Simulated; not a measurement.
# Computed EPR of an interstitial Li atom in AlAs

Density-functional theory (PBE) gave the hyperfine couplings of this centre in AlAs (spin 1/2), and a spin Hamiltonian with them the powder spectrum at 9.3 GHz, with a chosen line width of 1.44 mT. Nothing here is fitted to an experiment.

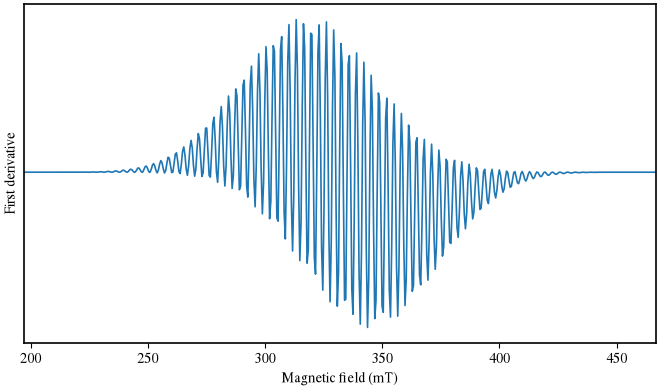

| nucleus | number | distance from the Li atom (Å) | abundance (%) | A_iso (MHz) | principal values (MHz) |
| --- | --- | --- | --- | --- | --- |
| ⁷⁵As | 3 | 2.82 | 100 | 269.5 | 264.8, 271.5, 272.0 |
| ⁷⁵As | 3 | 2.81 | 100 | 263.8 | 259.3, 265.8, 266.4 |
| ²⁷Al | 1 | 2.52 | 100 | 96.7 | 93.8, 93.8, 102.5 |
| ²⁷Al | 3 | 2.52 | 100 | 92.8 | 89.9, 89.9, 98.5 |
| ⁷Li | 1 | 0.00 | 92.41 | 35.2 | 35.2, 35.2, 35.2 |

The strongest coupling in the table to an abundant isotope is that of three ⁷⁵As nuclei: 269 MHz or 9.62 mT. By itself it splits the signal into 10 lines. Without any nuclei the signal would lie at 332.2 mT (g = 2.0005). The g shifts come from orbital moments inside spheres around the atoms. The cell has 17 atoms, which puts neighbouring centres 8.0 Å apart. That is far more crowded than in a dilute crystal. Atoms that lie as near to a neighbouring centre as to this one are left out.

Measured cost of runs, whether or not they are used above (LiAl8As8, 17 atoms, k-mesh 2×2×2), on shared hosts:

| program | run | level | cutoff | hardware | wall time |
| --- | --- | --- | --- | --- | --- |
| unnamed code | relaxation of atoms | PBE, spin-polarised | 420 eV | 4 threads of Arm Neoverse V1 | 19 s |
| unnamed code | SCF | PBE, spin-polarised | 420 eV | 4 threads of Arm Neoverse V1 | 8.1 s |
